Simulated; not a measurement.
Geometry relaxation of GaN (part 1 of 4)

GaN (slab, 24 atoms in the cell), computed with DFT PBEsol, scalar-relativistic, plane waves, PAW, no spin polarisation.

The structure derives from an entry of the Crystallography Open Database. It belongs to a series of runs on one base structure; here: (1 0 2) slab, atoms relaxed.

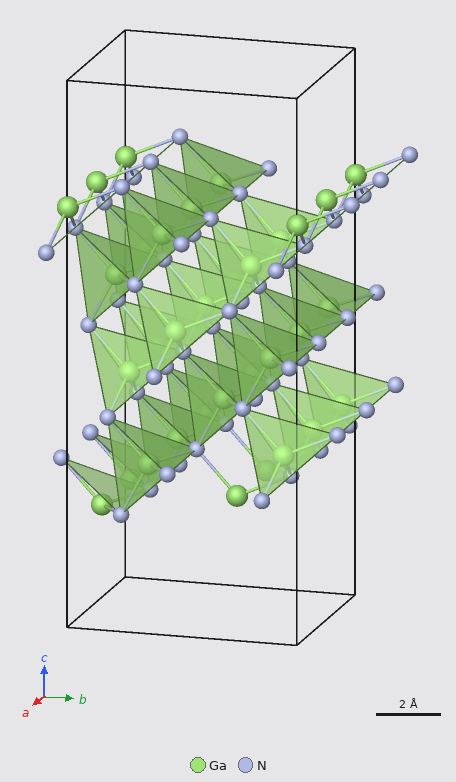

Fig. 1: The structure as given in the input (polyhedral view of the 2 × 1 repeat of the cell, with the vacuum cut short, seen slightly off an axis; polyhedra are completed across the faces of the cell). An atom can appear more than once, as a periodic image.

## The input
```yaml
crystal:
  lattice:
    - [3.1825784872, 0.0, 0.0]
    - [0.0, 7.5680288786, 0.0]
    - [0.0, 0.0, 25.8648234265]
  atoms:
    - { symbol: Ga, position: [0.5, 0.0888008181, 0.2899691166] }
    - { symbol: "N", position: [0.0, 0.2351497607, 0.2962889208] }
    - { symbol: Ga, position: [0.5, 0.6772232975, 0.3143068791] }
    - { symbol: "N", position: [0.5, 0.9119947196, 0.3449644458] }
    - { symbol: Ga, position: [0.0, 0.3540682564, 0.3629824041] }
    - { symbol: "N", position: [0.5, 0.500417199, 0.3693022083] }
    - { symbol: Ga, position: [0.0, 0.9424907358, 0.3873201666] }
    - { symbol: "N", position: [0.0, 0.1772621579, 0.4179777333] }
    - { symbol: Ga, position: [0.5, 0.6193356947, 0.4359956916] }
    - { symbol: "N", position: [0.0, 0.7656846374, 0.4423154958] }
    - { symbol: Ga, position: [0.5, 0.2077581742, 0.4603334541] }
    - { symbol: "N", position: [0.5, 0.4425295963, 0.4909910208] }
    - { symbol: Ga, position: [0.0, 0.8846031331, 0.5090089792] }
    - { symbol: "N", position: [0.5, 0.0309520757, 0.5153287833] }
    - { symbol: Ga, position: [0.0, 0.4730256125, 0.5333467417] }
    - { symbol: "N", position: [0.0, 0.7077970346, 0.5640043084] }
    - { symbol: Ga, position: [0.5, 0.1498705714, 0.5820222667] }
    - { symbol: "N", position: [0.0, 0.2962195141, 0.5883420709] }
    - { symbol: Ga, position: [0.5, 0.7382930509, 0.6063600292] }
    - { symbol: "N", position: [0.5, 0.9730644729, 0.6370175959] }
    - { symbol: Ga, position: [0.0, 0.4151380097, 0.6550355542] }
    - { symbol: "N", position: [0.5, 0.5614869524, 0.6613553584] }
    - { symbol: Ga, position: [0.0, 0.0035604892, 0.6793733167] }
    - { symbol: "N", position: [0.0, 0.2383319113, 0.7100308834] }
basis:
  ecutwfc: 420
kpoints:
  mp_grid: { grid: [8, 4, 1] }
hamiltonian:
  xc: pbesol
scf:
  occupations: { method: gaussian, width: 0.05 }
output:
  forces: true
  eigenvalues: true
  write_density: true
  write_potential: true
  elf: true
  volumetric_format: npy
relax:
  adjacent_minimum: "off"
  f_tol: 0.02
  max_steps: 60
efield:
  axis: 3
  dipole_correction: true
  ramp_width: 0.04
```

Machine: 2 threads of Intel Xeon (Granite Rapids), 32 GiB of memory available, shared host.

Command:
```bash
dft run input.yaml --threads 2 --pin off --max-ram 5120MiB --backend cpu --events-out ev --progress --plain --runs-dir out
```

## What the program printed
```
Engine: dft, x86_64-unknown-linux-gnu
Pseudopotentials: kind: paw
Pseudopotential: Ga, paw, valence charge 13, recommended cutoff 420 eV (normal), Ga.paw
Pseudopotential: N, paw, valence charge 5, recommended cutoff 420 eV (normal), N.paw
Functional definition: PBEsol
  exchange = pbesol_x
  correlation = pbesol_c
Crystal: 24 atoms, lattice volume = 622.976 Å³
Basis set: ecut = 420 eV, 12249 PW (Γ), exchange–correlation on 48×108×360 points (8 copies of the dense FFT grid, shifted against one another)
Bands: 132, of which v1, the nominal top of the filled ones, is band 108 counted from 1 (107 counted from 0)
Symmetry: 2 space group operations
Space group: Pm (ITA 6), of the structure as read, at distance tolerance 8.5e-5 Å
k-points: 15 of 32 (time reversal used)
Non-local potential: Ga, projectors of the file, l = 0: 2, l = 1: 2, l = 2: 3, l = 3: 1
Non-local potential: N, projectors of the file, l = 0: 2, l = 1: 2, l = 2: 1
PAW form: soft (Blöchl's): semilocal exchange-correlation on the pseudo side does not see the compensation charge
PAW frozen core: Ga, regenerated for the run's functional, and the local potential with it (the file was generated under x = pbe(κ = 0.804, μ = 0.2195149727645171), c = pbe(β = 0.06672455060314922))
PAW frozen core: N, regenerated for the run's functional, and the local potential with it (the file was generated under x = pbe(κ = 0.804, μ = 0.2195149727645171), c = pbe(β = 0.06672455060314922))
PAW one-centre angular grid: Ga, 590 points (default); XC on 64 Gauss nodes
PAW one-centre angular grid: N, 110 points (default); XC on 64 Gauss nodes
Initial density: superposition of atomic densities (neutral atoms: chi_scale 0, normalization atom), corrected by the library's trained network
Initial wavefunctions: pseudopotential atomic-orbital guess
Functional: x = pbesol(κ = 0.804, μ = 0.12345679012345678), c = pbesol(β = 0.046)
SCF iter   1: F=—  HF=-49463.941570 eV  |F-HF|=—  |Δ(HF+E_count)|=         —  Δρ=1.19e-2  dr2=1.09e1  ethr=1.77e-3  p=-0.188 e·Å  D=-5.47e-2 V/Å  ΔV_dip=1.42 eV  dr2_dipole=7.07e0  V_vac-E_F(+/−)=6.30/4.89 eV  ⟨swp⟩=6.3  Hψ=8000  notcnv=0  defer=188
efield: sawtooth ramp at fractional position 0.9800 (placed from the atoms, in the widest stretch of the axis that holds none; the zero of the levels goes with the place), width 0.0400; the density the first Hamiltonian is built on has a dipole p = -0.188 e·Å; the dipole correction subtracts the counter field D = -5.47e-2 V/Å, which shifts the + side's vacuum level by +1.42 eV against the − side's; the planar-averaged density in the ramp window peaks in size at 1.7e-5 e/Å³
preconditioner: auto → LDOS  [insulator: Δε(μ)=0.049 eV  Ē_g=15.555 eV  σ=0.050 eV  W_gap=0.51  n_scr=124 (ndim 8)  ℏωp=21.9 eV  f_vac=0.509  D(μ)=3.99/eV (n_scr^D=18)  ε∞_Penn≈3.0  β→1.0]
SCF iter   2: F=—  HF=-49467.926301 eV  |F-HF|=—  |Δ(HF+E_count)|=    3.98e0  Δρ=4.90e-2  dr2=1.82e2  ethr=1.77e-3  p=-0.603 e·Å  D=-1.75e-1 V/Å  ΔV_dip=4.53 eV  dr2_dipole=1.12e2  V_vac-E_F(+/−)=7.53/2.99 eV  ⟨swp⟩=2.9  Hψ=2881  notcnv=0  defer=267  recentre
SCF iter   3: F=—  HF=-49463.716716 eV  |F-HF|=—  |Δ(HF+E_count)|=    4.21e0  Δρ=6.77e-3  dr2=1.37e0  ethr=1.77e-3  p=-0.207 e·Å  D=-6.02e-2 V/Å  ΔV_dip=1.56 eV  dr2_dipole=7.57e-1  V_vac-E_F(+/−)=6.55/4.99 eV  ⟨swp⟩=2.4  Hψ=2762  notcnv=0  defer=237
SCF iter   4: F=—  HF=-49463.636199 eV  |F-HF|=—  |Δ(HF+E_count)|=   8.05e-2  Δρ=2.32e-3  dr2=2.71e-1  ethr=6.34e-4  p=-0.240 e·Å  D=-6.97e-2 V/Å  ΔV_dip=1.80 eV  dr2_dipole=1.76e-1  V_vac-E_F(+/−)=6.67/4.87 eV  ⟨swp⟩=2.1  Hψ=2336  notcnv=0  defer=276
SCF iter   5: F=—  HF=-49463.631754 eV  |F-HF|=—  |Δ(HF+E_count)|=   4.45e-3  Δρ=5.33e-3  dr2=8.90e-1  ethr=1.26e-4  p=-0.267 e·Å  D=-7.76e-2 V/Å  ΔV_dip=2.01 eV  dr2_dipole=3.60e-1  V_vac-E_F(+/−)=6.73/4.72 eV  ⟨swp⟩=2.0  Hψ=1761  notcnv=0  defer=281  recentre
SCF iter   6: F=—  HF=-49463.619340 eV  |F-HF|=—  |Δ(HF+E_count)|=   1.24e-2  Δρ=1.90e-3  dr2=1.74e-1  ethr=1.26e-4  p=-0.276 e·Å  D=-8.02e-2 V/Å  ΔV_dip=2.07 eV  dr2_dipole=8.50e-2  V_vac-E_F(+/−)=6.69/4.62 eV  ⟨swp⟩=2.0  Hψ=1978  notcnv=0  defer=281
SCF iter   7: F=—  HF=-49463.619639 eV  |F-HF|=—  |Δ(HF+E_count)|=   2.99e-4  Δρ=1.53e-3  dr2=1.37e-1  ethr=8.05e-5  p=-0.280 e·Å  D=-8.12e-2 V/Å  ΔV_dip=2.10 eV  dr2_dipole=6.55e-2  V_vac-E_F(+/−)=6.72/4.62 eV  ⟨swp⟩=1.0  Hψ=1739  notcnv=0  defer=281
SCF iter   8: F=—  HF=-49463.619065 eV  |F-HF|=—  |Δ(HF+E_count)|=   5.74e-4  Δρ=5.96e-4  dr2=3.70e-3  ethr=6.34e-5  p=-0.283 e·Å  D=-8.23e-2 V/Å  ΔV_dip=2.13 eV  dr2_dipole=9.55e-4  V_vac-E_F(+/−)=6.74/4.61 eV  ⟨swp⟩=1.0  Hψ=1853  notcnv=0  defer=281
SCF iter   9: F=—  HF=-49463.619952 eV  |F-HF|=—  |Δ(HF+E_count)|=   8.87e-4  Δρ=1.21e-3  dr2=5.08e-2  ethr=1.71e-6  p=-0.283 e·Å  D=-8.23e-2 V/Å  ΔV_dip=2.13 eV  dr2_dipole=2.38e-2  V_vac-E_F(+/−)=6.75/4.62 eV  ⟨swp⟩=2.0  Hψ=2201  notcnv=0  defer=279
SCF iter  10: F=—  HF=-49463.619517 eV  |F-HF|=—  |Δ(HF+E_count)|=   4.36e-4  Δρ=4.56e-4  dr2=5.19e-3  ethr=1.71e-6  p=-0.284 e·Å  D=-8.24e-2 V/Å  ΔV_dip=2.13 eV  dr2_dipole=2.15e-3  V_vac-E_F(+/−)=6.75/4.62 eV  ⟨swp⟩=1.8  Hψ=1750  notcnv=0  defer=279
SCF iter  11: F=—  HF=-49463.619457 eV  |F-HF|=—  |Δ(HF+E_count)|=   5.95e-5  Δρ=9.21e-5  dr2=5.38e-4  ethr=1.71e-6  p=-0.284 e·Å  D=-8.24e-2 V/Å  ΔV_dip=2.13 eV  dr2_dipole=2.56e-4  V_vac-E_F(+/−)=6.75/4.62 eV  ⟨swp⟩=1.1  Hψ=1742  notcnv=0  defer=279
SCF iter  12: F=—  HF=-49463.619472 eV  |F-HF|=—  |Δ(HF+E_count)|=   1.46e-5  Δρ=4.88e-5  dr2=2.69e-5  ethr=2.49e-7  p=-0.284 e·Å  D=-8.24e-2 V/Å  ΔV_dip=2.13 eV  dr2_dipole=5.33e-6  V_vac-E_F(+/−)=6.75/4.62 eV  ⟨swp⟩=1.9  Hψ=1809  notcnv=0  defer=279
iter 13 did not close the SCF: its close was put off until two iterations running show no level that it waits for move by more than its bar (scf_convergence_deferred on its scf_iter line)
SCF iter  13: F=-49463.619482 eV  HF=-49463.619481 eV  |F-HF|=1.22e-6  |Δ(HF+E_count)|=   9.53e-6  Δρ=2.62e-5  dr2=4.88e-6  ethr=4.63e-9  p=-0.284 e·Å  D=-8.24e-2 V/Å  ΔV_dip=2.13 eV  dr2_dipole=9.29e-8  V_vac-E_F(+/−)=6.75/4.62 eV  ⟨swp⟩=26.7  Hψ=24167  notcnv=0
iter 14 did not close the SCF: its close was put off until two iterations running show no level that it waits for move by more than its bar (scf_convergence_deferred on its scf_iter line)
SCF iter  14: F=-49463.619483 eV  HF=-49463.619484 eV  |F-HF|=4.20e-7  |Δ(HF+E_count)|=   2.55e-6  Δρ=1.66e-5  dr2=2.64e-6  ethr=2.26e-9  p=-0.284 e·Å  D=-8.24e-2 V/Å  ΔV_dip=2.13 eV  dr2_dipole=2.34e-7  V_vac-E_F(+/−)=6.75/4.62 eV  ⟨swp⟩=13.7  Hψ=18539  notcnv=0
SCF iter  15: F=-49463.619485 eV  HF=-49463.619485 eV  |F-HF|=1.48e-7  |Δ(HF+E_count)|=   8.88e-7  Δρ=9.41e-6  dr2=1.14e-6  ethr=1.22e-9  p=-0.284 e·Å  D=-8.24e-2 V/Å  ΔV_dip=2.13 eV  dr2_dipole=9.90e-8  V_vac-E_F(+/−)=6.75/4.62 eV  ⟨swp⟩=12.6  Hψ=17641  notcnv=0
SCF 1 converged in 15 iterations: F = -49463.619485 eV  dr2 = 1.14e-6
  greatest PAW one-centre occupation: 0.996 electrons in one spin orbital (limit 2), on the Ga atom at site 0 (counted from 0), in its partial waves of l = 2
relax step   1: F+E_penalty+E_count = -49463.61948454 eV  Δ(F+E_penalty+E_count) = +0.000e0 eV  max|allowed force component| = 2.544e0 eV/Å  Δτ_max = 0.0000 Å  (15 SCF iters, dr2 threshold 1.00e-5 eV, accepted)
Initial density: handed on by an earlier stage of this run
Initial wavefunctions: those handed on with the density
iter 1 solved again at ethr=2.10e-4 eV; its pass at ethr=3.10e-3 eV (dr2=4.53e-1 eV) is discarded
SCF iter   1: F=—  HF=-49464.564641 eV  |F-HF|=—  |Δ(HF+E_count)|=         —  Δρ=9.03e-3  dr2=4.54e-1  ethr=2.10e-4  p=-0.284 e·Å  D=-8.24e-2 V/Å  ΔV_dip=2.13 eV  dr2_dipole=9.00e-2  V_vac-E_F(+/−)=6.79/4.66 eV  ⟨swp⟩=1.3  Hψ=7424  notcnv=0  defer=277
efield: sawtooth ramp at fractional position 0.9800 (handed on by an earlier solve), width 0.0400; the density the first Hamiltonian is built on has a dipole p = -0.284 e·Å; the dipole correction subtracts the counter field D = -8.24e-2 V/Å, which shifts the + side's vacuum level by +2.13 eV against the − side's; the planar-averaged density in the ramp window peaks in size at 2.3e-6 e/Å³
preconditioner: auto → LDOS  [metal: Δε(μ)=0.007 eV  Ē_g=15.618 eV  σ=0.050 eV  W_gap=0.08  n_scr=124 (ndim 8)  ℏωp=21.9 eV  f_vac=0.514  D(μ)=15.22/eV (n_scr^D=78)  β→1.0]
SCF iter   2: F=—  HF=-49464.530572 eV  |F-HF|=—  |Δ(HF+E_count)|=   3.41e-2  Δρ=3.88e-3  dr2=1.46e-1  ethr=2.10e-4  p=-0.286 e·Å  D=-8.30e-2 V/Å  ΔV_dip=2.15 eV  dr2_dipole=1.60e-2  V_vac-E_F(+/−)=6.85/4.71 eV  ⟨swp⟩=3.0  Hψ=3386  notcnv=0  defer=277
SCF iter   3: F=—  HF=-49464.514607 eV  |F-HF|=—  |Δ(HF+E_count)|=   1.60e-2  Δρ=1.62e-3  dr2=2.40e-2  ethr=6.75e-5  p=-0.281 e·Å  D=-8.17e-2 V/Å  ΔV_dip=2.11 eV  dr2_dipole=2.96e-3  V_vac-E_F(+/−)=6.89/4.78 eV  ⟨swp⟩=2.3  Hψ=3331  notcnv=0  defer=277
SCF iter   4: F=—  HF=-49464.513291 eV  |F-HF|=—  |Δ(HF+E_count)|=   1.32e-3  Δρ=5.80e-4  dr2=3.47e-3  ethr=1.11e-5  p=-0.284 e·Å  D=-8.25e-2 V/Å  ΔV_dip=2.13 eV  dr2_dipole=6.68e-4  V_vac-E_F(+/−)=6.90/4.76 eV  ⟨swp⟩=2.5  Hψ=3660  notcnv=0  defer=278
SCF iter   5: F=—  HF=-49464.513792 eV  |F-HF|=—  |Δ(HF+E_count)|=   5.00e-4  Δρ=4.21e-4  dr2=1.32e-3  ethr=1.61e-6  p=-0.283 e·Å  D=-8.23e-2 V/Å  ΔV_dip=2.13 eV  dr2_dipole=9.79e-6  V_vac-E_F(+/−)=6.90/4.77 eV  ⟨swp⟩=2.0  Hψ=3210  notcnv=0  defer=278
SCF iter   6: F=—  HF=-49464.513960 eV  |F-HF|=—  |Δ(HF+E_count)|=   1.69e-4  Δρ=3.07e-4  dr2=7.67e-4  ethr=6.09e-7  p=-0.283 e·Å  D=-8.23e-2 V/Å  ΔV_dip=2.13 eV  dr2_dipole=6.34e-5  V_vac-E_F(+/−)=6.90/4.77 eV  ⟨swp⟩=2.0  Hψ=3130  notcnv=0  defer=278
SCF iter   7: F=—  HF=-49464.513985 eV  |F-HF|=—  |Δ(HF+E_count)|=   2.48e-5  Δρ=2.10e-4  dr2=3.49e-4  ethr=3.55e-7  p=-0.283 e·Å  D=-8.23e-2 V/Å  ΔV_dip=2.13 eV  dr2_dipole=3.60e-5  V_vac-E_F(+/−)=6.90/4.77 eV  ⟨swp⟩=2.0  Hψ=3214  notcnv=0  defer=278
SCF iter   8: F=-49464.513978 eV  HF=-49464.513972 eV  |F-HF|=5.96e-6  |Δ(HF+E_count)|=   1.33e-5  Δρ=6.54e-5  dr2=3.18e-5  ethr=4.63e-8  p=-0.283 e·Å  D=-8.22e-2 V/Å  ΔV_dip=2.12 eV  dr2_dipole=3.29e-8  V_vac-E_F(+/−)=6.90/4.78 eV  ⟨swp⟩=24.6  Hψ=25000  notcnv=0
SCF 2 converged in 8 iterations: F = -49464.513978 eV  dr2 = 3.18e-5
[... from here on the iterations of each SCF are left out, up to the last one ...]
relax step   2: F+E_penalty+E_count = -49464.51397762 eV  Δ(F+E_penalty+E_count) = -8.945e-1 eV  max|allowed force component| = 1.450e0 eV/Å  Δτ_max = 0.1949 Å  (8 SCF iters, dr2 threshold 1.00e-4 eV, accepted)
efield: sawtooth ramp at fractional position 0.9800 (handed on by an earlier solve), width 0.0400; the density the first Hamiltonian is built on has a dipole p = -0.283 e·Å; the dipole correction subtracts the counter field D = -8.22e-2 V/Å, which shifts the + side's vacuum level by +2.12 eV against the − side's; the planar-averaged density in the ramp window peaks in size at 7.5e-6 e/Å³
preconditioner: auto → LDOS  [metal: Δε(μ)=0.017 eV  Ē_g=15.682 eV  σ=0.050 eV  W_gap=0.19  n_scr=124 (ndim 8)  ℏωp=21.9 eV  f_vac=0.518  D(μ)=14.67/eV (n_scr^D=78)  β→1.0]
SCF 3 converged in 10 iterations: F = -49464.888827 eV  dr2 = 2.84e-5
relax step   3: F+E_penalty+E_count = -49464.88882709 eV  Δ(F+E_penalty+E_count) = -3.748e-1 eV  max|allowed force component| = 5.745e-1 eV/Å  Δτ_max = 0.1781 Å  (10 SCF iters, dr2 threshold 1.00e-4 eV, accepted)
efield: sawtooth ramp at fractional position 0.9800 (handed on by an earlier solve), width 0.0400; the density the first Hamiltonian is built on has a dipole p = -0.272 e·Å; the dipole correction subtracts the counter field D = -7.90e-2 V/Å, which shifts the + side's vacuum level by +2.04 eV against the − side's; the planar-averaged density in the ramp window peaks in size at 6.9e-6 e/Å³
preconditioner: auto → LDOS  [metal: Δε(μ)=0.033 eV  Ē_g=15.689 eV  σ=0.050 eV  W_gap=0.35  n_scr=124 (ndim 8)  ℏωp=21.9 eV  f_vac=0.517  D(μ)=11.69/eV (n_scr^D=54)  β→1.0]
SCF 4 converged in 6 iterations: F = -49464.924543 eV  dr2 = 2.63e-5
relax step   4: F+E_penalty+E_count = -49464.92454319 eV  Δ(F+E_penalty+E_count) = -3.572e-2 eV  max|allowed force component| = 1.868e-1 eV/Å  Δτ_max = 0.0465 Å  (6 SCF iters, dr2 threshold 5.18e-5 eV, accepted)
efield: sawtooth ramp at fractional position 0.9800 (handed on by an earlier solve), width 0.0400; the density the first Hamiltonian is built on has a dipole p = -0.269 e·Å; the dipole correction subtracts the counter field D = -7.81e-2 V/Å, which shifts the + side's vacuum level by +2.02 eV against the − side's; the planar-averaged density in the ramp window peaks in size at 5.1e-6 e/Å³
preconditioner: auto → LDOS  [metal: Δε(μ)=0.028 eV  Ē_g=15.693 eV  σ=0.050 eV  W_gap=0.30  n_scr=124 (ndim 8)  ℏωp=21.9 eV  f_vac=0.518  D(μ)=12.52/eV (n_scr^D=58)  β→1.0]
SCF 5 converged in 12 iterations: F = -49464.920314 eV  dr2 = 1.12e-7
relax step   5: F+E_penalty+E_count = -49464.92031371 eV  Δ(F+E_penalty+E_count) = +4.229e-3 eV  max|allowed force component| = 1.848e-1 eV/Å  Δτ_max = 0.0762 Å  (12 SCF iters, dr2 threshold 3.69e-6 eV, rejected (line search))
efield: sawtooth ramp at fractional position 0.9800 (handed on by an earlier solve), width 0.0400; the density the first Hamiltonian is built on has a dipole p = -0.266 e·Å; the dipole correction subtracts the counter field D = -7.73e-2 V/Å, which shifts the + side's vacuum level by +2.00 eV against the − side's; the planar-averaged density in the ramp window peaks in size at 5.7e-6 e/Å³
preconditioner: auto → LDOS  [metal: Δε(μ)=0.026 eV  Ē_g=15.685 eV  σ=0.050 eV  W_gap=0.28  n_scr=124 (ndim 8)  ℏωp=21.9 eV  f_vac=0.517  D(μ)=12.27/eV (n_scr^D=54)  β→1.0]
SCF 6 converged in 14 iterations: F = -49464.931758 eV  dr2 = 5.75e-8
relax step   6: F+E_penalty+E_count = -49464.93175776 eV  Δ(F+E_penalty+E_count) = -7.215e-3 eV  max|allowed force component| = 2.851e-2 eV/Å  Δτ_max = 0.0256 Å  (14 SCF iters, accepted)
```

The PBEsol relaxation behind this (24 atoms in its input) took 6.3 min of wall time on 2 threads of Intel Xeon 6975P-C (Granite Rapids). The machine was shared with other jobs. The program was a development build.
